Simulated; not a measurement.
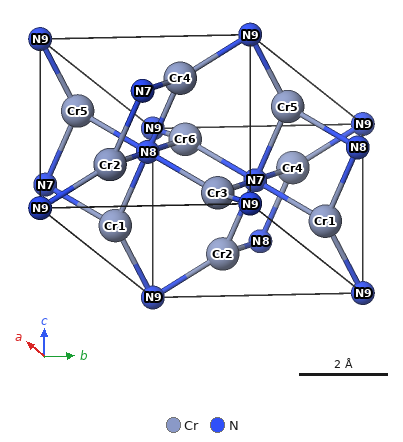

*The structure (ball-and-stick view of the cell of the calculation, seen at an oblique angle; bonded neighbours outside the cell are drawn too; atoms are numbered from 1 in the order of the input). An atom can appear more than once, as a periodic image.*

Near neighbours in the periodic cell (some may lie outside the picture): Cr has 3 N at 1.95 to 1.96 Å; N has 6 Cr at 1.95 to 1.96 Å.

Single-point calculation of Cr₂N (part 1 of 2)

Cr₂N (P-31m, 9 atoms in the cell), computed with DFT r2SCAN, scalar-relativistic, plane waves, PAW, spin-polarised.

The structure derives from an entry of the Crystallography Open Database. It belongs to a series of runs on one base structure; here: the database's cell and atoms. Figures and captions count atoms from 1; the log counts them from 0 in places.

Input:
```yaml
crystal:
  lattice:
    - [4.81103, 0.0, 0.0]
    - [-2.405515, 4.1664741984, 0.0]
    - [0.0, 0.0, 4.47738]
  atoms:
    - { symbol: Cr, position: [0.33305, 0.0, 0.2491], spin: 1.08 }
    - { symbol: Cr, position: [0.0, 0.33305, 0.2491], spin: 1.08 }
    - { symbol: Cr, position: [0.66695, 0.66695, 0.2491], spin: 1.08 }
    - { symbol: Cr, position: [0.0, 0.66695, 0.7509], spin: 1.08 }
    - { symbol: Cr, position: [0.66695, 0.0, 0.7509], spin: 1.08 }
    - { symbol: Cr, position: [0.33305, 0.33305, 0.7509], spin: 1.08 }
    - { symbol: "N", position: [0.3333333333, 0.6666666667, 0.5] }
    - { symbol: "N", position: [0.6666666667, 0.3333333333, 0.5] }
    - { symbol: "N", position: [0.0, 0.0, 0.0] }
basis:
  ecutwfc: 500
kpoints:
  mp_grid: { grid: [12, 12, 8] }
hamiltonian:
  xc: r2scan
scf:
  occupations: { method: gaussian, width: 0.1 }
output:
  forces: true
  stress: true
  eigenvalues: true
  populations: true
magnetization:
  spin_polarized: true
```

Run on 2 threads of Oxide Virtual Turin-like (Zen 5), 32 GiB of memory available, shared host.

Run as:
```bash
dft run input.yaml --threads 2 --pin off --max-ram 5120MiB --backend cpu --events-out ev --progress --plain --runs-dir out
```

The program's output:
```
Engine: dft, x86_64-unknown-linux-gnu
Pseudopotentials: kind: paw
Pseudopotential: Cr, paw, valence charge 14, recommended cutoff 500 eV (meta_gga), Cr.paw
Pseudopotential: N, paw, valence charge 5, recommended cutoff 500 eV (meta_gga), N.paw
Functional definition: r2SCAN
  parameter k0 = 0.174
  parameter k1 = 0.065
  parameter a1 = 4.9479
  exchange = r2scan_x(k0 = k0, k1 = k1, a1 = a1)
  correlation = r2scan_c
Crystal: 9 atoms, lattice volume = 89.749 Å³
Basis set: ecut = 500 eV, 2267 PW (Γ), exchange–correlation on 144×144×144 points (64 copies of the dense FFT grid, shifted against one another)
Bands: 64, of which v1, the nominal top of the filled ones, is band 50 counted from 1 (49 counted from 0)
Symmetry: 12 space group operations
Space group: P-31m (ITA 162), of the structure as read, at distance tolerance 4.5e-5 Å
Magnetic group: BNS 162.73 (UNI 1303), of the structure as read, at distance tolerance 4.5e-5 Å
k-points: 131 of 1152
Non-local potential: Cr, projectors of the file, l = 0: 3, l = 1: 2, l = 2: 3, l = 3: 1
Non-local potential: N, projectors of the file, l = 0: 2, l = 1: 2, l = 2: 1
PAW form: soft (Blöchl's): semilocal exchange-correlation on the pseudo side does not see the compensation charge
PAW frozen core: Cr, regenerated for the run's functional (the file was generated under x = pbe(κ = 0.804, μ = 0.2195149727645171), c = pbe(β = 0.06672455060314922))
PAW frozen core: N, regenerated for the run's functional (the file was generated under x = pbe(κ = 0.804, μ = 0.2195149727645171), c = pbe(β = 0.06672455060314922))
PAW one-centre angular grid: Cr, 590 points (default); XC on 160 Gauss nodes
PAW one-centre angular grid: N, 302 points (default); XC on 160 Gauss nodes
Initial density: superposition of atomic densities (chi_scale 0.1, normalization cell, long waves kept (reshape's long-wave potential 0.03 eV rms))
Starting moments: Σ|m| = 6.48 μB on 6 of 9 sites
Initial wavefunctions: pseudopotential atomic-orbital guess
Functional: x = r2scan, c = r2scan; τ floored in thin density (d = 2e-4 eV/Å³)
SCF iter   1: F=—  HF=-21462.320070 eV  |F-HF|=—  |Δ(HF+E_count)|=         —  Δρ=9.78e-2 (↑9.78e-2 ↓8.77e-2)  dr2=2.89e1  dr2_τ=3.94e-1  dr2_m=1.15e-1  M=4.934 μB ∫|m|=5.120 μB  β_m=1.00  ethr=3.10e-3  ⟨swp⟩=5.4  Hψ=51262  notcnv=0
Mixer restart at iter 1: flushing history
preconditioner: auto → Kerker (q_TF=auto, 2.773 Å⁻¹)  [metal: Δε(μ)=0.001 eV  Ē_g=8.078 eV  σ=0.100 eV  W_gap=0.01  n_scr=26 (ndim 8)  ℏωp=28.0 eV  f_vac=0.000  D(μ)=8.06/eV (n_scr^D=94)]
spin=Collinear: Kerker preconditioning applied to the charge; magnetization (m = ρ↑ − ρ↓) channel mixes plain (no charge-response kernel on spin).
SCF iter   2: F=—  HF=-21454.815833 eV  |F-HF|=—  |Δ(HF+E_count)|=    7.50e0  Δρ=4.81e-2 (↑3.78e-2 ↓4.81e-2)  dr2=6.67e0  dr2_τ=5.19e-2  dr2_m=3.59e-2  M=4.969 μB ∫|m|=5.278 μB  β_m=0.92  ethr=3.10e-3  ⟨swp⟩=2.3  Hψ=33367  notcnv=0  defer=1498  κ⁻¹=1.0e0(r=1)
SCF iter   3: F=—  HF=-21452.815726 eV  |F-HF|=—  |Δ(HF+E_count)|=    2.00e0  Δρ=1.80e-2 (↑1.75e-2 ↓1.80e-2)  dr2=7.57e-1  dr2_τ=1.46e-2  dr2_m=9.30e-3  M=5.134 μB ∫|m|=5.579 μB  β_m=1.00  ethr=3.10e-3  ⟨swp⟩=3.1  Hψ=33741  notcnv=0  defer=1466  κ⁻¹=3.1e-2(r=2)
SCF iter   4: F=—  HF=-21452.858696 eV  |F-HF|=—  |Δ(HF+E_count)|=   4.30e-2  Δρ=1.24e-2 (↑1.24e-2 ↓1.24e-2)  dr2=3.97e-1  dr2_τ=6.98e-3  dr2_m=2.39e-3  M=5.273 μB ∫|m|=5.731 μB  β_m=1.00  ethr=7.65e-4  ⟨swp⟩=2.0  Hψ=19638  notcnv=0  defer=1462  κ⁻¹=3.7e-3(r=3)
SCF iter   5: F=—  HF=-21453.049100 eV  |F-HF|=—  |Δ(HF+E_count)|=   1.90e-1  Δρ=4.01e-3 (↑4.01e-3 ↓2.42e-3)  dr2=3.15e-2  dr2_τ=3.36e-4  dr2_m=1.87e-3  M=5.693 μB ∫|m|=6.181 μB  β_m=1.00  ethr=4.01e-4  ⟨swp⟩=2.5  Hψ=28542  notcnv=0  defer=1462  κ⁻¹=9.3e-5(r=4)
SCF iter   6: F=—  HF=-21453.396505 eV  |F-HF|=—  |Δ(HF+E_count)|=         —  Δρ=2.48e-2 (↑2.48e-2 ↓1.80e-2)  dr2=5.02e-2  dr2_τ=1.23e-2  dr2_m=3.67e-1  M=7.174 μB ∫|m|=7.650 μB  β_m=1.00  ethr=3.18e-5  ⟨swp⟩=1.3  Hψ=18376  notcnv=0  defer=1400
Mixer restart at iter 6: flushing history
SCF iter   7: F=—  HF=-21453.143731 eV  |F-HF|=—  |Δ(HF+E_count)|=         —  Δρ=3.03e-3 (↑1.95e-3 ↓3.03e-3)  dr2=3.34e-3  dr2_τ=2.56e-4  dr2_m=4.37e-3  M=7.170 μB ∫|m|=7.779 μB  β_m=1.00  ethr=5.05e-5  ⟨swp⟩=2.0  Hψ=31311  notcnv=0  defer=1444
Mixer restart at iter 7: flushing history
SCF iter   8: F=—  HF=-21453.148488 eV  |F-HF|=—  |Δ(HF+E_count)|=   4.76e-3  Δρ=1.69e-3 (↑1.34e-3 ↓1.69e-3)  dr2=1.80e-3  dr2_τ=7.61e-5  dr2_m=1.44e-3  M=7.220 μB ∫|m|=7.874 μB  β_m=1.00  ethr=3.37e-6  ⟨swp⟩=2.2  Hψ=25341  notcnv=0  defer=1394  κ⁻¹=1.0e0(r=1)
SCF iter   9: F=—  HF=-21453.150095 eV  |F-HF|=—  |Δ(HF+E_count)|=   1.61e-3  Δρ=5.97e-4 (↑5.97e-4 ↓5.52e-4)  dr2=6.94e-4  dr2_τ=1.09e-5  dr2_m=8.55e-5  M=7.301 μB ∫|m|=7.996 μB  β_m=1.00  ethr=1.82e-6  ⟨swp⟩=2.7  Hψ=31233  notcnv=0  defer=1407  κ⁻¹=7.4e-2(r=2)
SCF iter  10: F=—  HF=-21453.151004 eV  |F-HF|=—  |Δ(HF+E_count)|=   9.09e-4  Δρ=3.17e-4 (↑3.17e-4 ↓2.77e-4)  dr2=2.19e-4  dr2_τ=2.68e-6  dr2_m=1.55e-5  M=7.340 μB ∫|m|=8.050 μB  β_m=1.00  ethr=7.01e-7  ⟨swp⟩=2.0  Hψ=26277  notcnv=0  defer=1420  κ⁻¹=1.1e-2(r=3)
SCF iter  11: F=—  HF=-21453.151619 eV  |F-HF|=—  |Δ(HF+E_count)|=   6.15e-4  Δρ=1.93e-4 (↑1.93e-4 ↓1.33e-4)  dr2=7.98e-5  dr2_τ=6.60e-7  dr2_m=4.35e-6  M=7.338 μB ∫|m|=8.052 μB  β_m=1.00  ethr=2.21e-7  ⟨swp⟩=2.0  Hψ=29809  notcnv=0  defer=1419  κ⁻¹=4.7e-3(r=4)
SCF iter  12: F=—  HF=-21453.151697 eV  |F-HF|=—  |Δ(HF+E_count)|=   7.82e-5  Δρ=7.01e-5 (↑7.01e-5 ↓6.99e-5)  dr2=1.05e-5  dr2_τ=1.75e-7  dr2_m=3.84e-7  M=7.339 μB ∫|m|=8.057 μB  β_m=1.00  ethr=8.06e-8  ⟨swp⟩=2.0  Hψ=29867  notcnv=0  defer=1420  κ⁻¹=7.7e-4(r=5)
SCF iter  13: F=—  HF=-21453.151705 eV  |F-HF|=—  |Δ(HF+E_count)|=   7.99e-6  Δρ=5.01e-5 (↑4.80e-5 ↓5.01e-5)  dr2=4.77e-6  dr2_τ=9.15e-8  dr2_m=3.87e-8  M=7.342 μB ∫|m|=8.059 μB  β_m=1.00  ethr=1.06e-8  ⟨swp⟩=2.1  Hψ=23025  notcnv=0  defer=1413  κ⁻¹=2.0e-4(r=6)
SCF iter  14: F=—  HF=-21453.151721 eV  |F-HF|=—  |Δ(HF+E_count)|=   1.55e-5  Δρ=2.98e-5 (↑2.98e-5 ↓1.72e-5)  dr2=1.37e-6  dr2_τ=1.69e-8  dr2_m=1.62e-7  M=7.343 μB ∫|m|=8.058 μB  β_m=1.00  ethr=4.81e-9  ⟨swp⟩=2.0  Hψ=29898  notcnv=0  defer=1410  κ⁻¹=3.7e-5(r=7)
SCF iter  15: F=—  HF=-21453.151723 eV  |F-HF|=—  |Δ(HF+E_count)|=   2.19e-6  Δρ=1.33e-5 (↑1.10e-5 ↓1.33e-5)  dr2=1.59e-7  dr2_τ=4.88e-9  dr2_m=6.88e-8  M=7.344 μB ∫|m|=8.060 μB  β_m=1.00  ethr=1.38e-9  ⟨swp⟩=2.0  Hψ=29812  notcnv=0  defer=1410  κ⁻¹=1.2e-5(r=8)
SCF iter  16: F=—  HF=-21453.151723 eV  |F-HF|=—  |Δ(HF+E_count)|=   2.54e-7  Δρ=8.30e-6 (↑7.77e-6 ↓8.30e-6)  dr2=4.40e-8  dr2_τ=2.19e-9  dr2_m=3.41e-8  M=7.344 μB ∫|m|=8.060 μB  β_m=1.00  ethr=1.01e-10  ⟨swp⟩=8.7  Hψ=67652  notcnv=0  κ⁻¹=8.5e-6(r=8)
SCF iter  17: F=-21453.151723 eV  HF=-21453.151723 eV  |F-HF|=1.14e-7  |Δ(HF+E_count)|=   2.04e-7  Δρ=6.71e-6 (↑5.81e-6 ↓6.71e-6)  dr2=1.62e-8  dr2_τ=1.22e-9  dr2_m=2.76e-8  M=7.344 μB ∫|m|=8.060 μB  ethr=4.45e-11  ⟨swp⟩=3.9  Hψ=46934  notcnv=0
SCF 1 converged in 17 iterations: F = -21453.151723 eV  dr2 = 1.62e-8
  greatest PAW one-centre occupation: 1.000 electrons in one spin orbital (limit 2), on the Cr atom at site 5 (counted from 0), in its partial waves of l = 0
Symmetry: 2 space group operations
k-points: 320 of 1152 (time reversal used)
Initial density: read from a saved state, or passed on in memory by an earlier SCF of this step, an earlier step, the calling program or the single point that the run made first
Starting moments: Σ|m| = 6.48 μB on 6 of 9 sites; this step starts from the density that it was given
Initial wavefunctions: those read from a saved state, or passed on in memory by an earlier step or the calling program
iter 1 solved again at ethr=1.64e-11 eV; its pass at ethr=1.01e-6 eV (dr2=1.62e-8 eV) is discarded
```

Timing: the r2SCAN single point behind this (9 atoms in its input) took 7.3 min of wall time on 2 threads of virtual AMD Turin (Zen 5). The machine was shared with other jobs. The program was a development build.
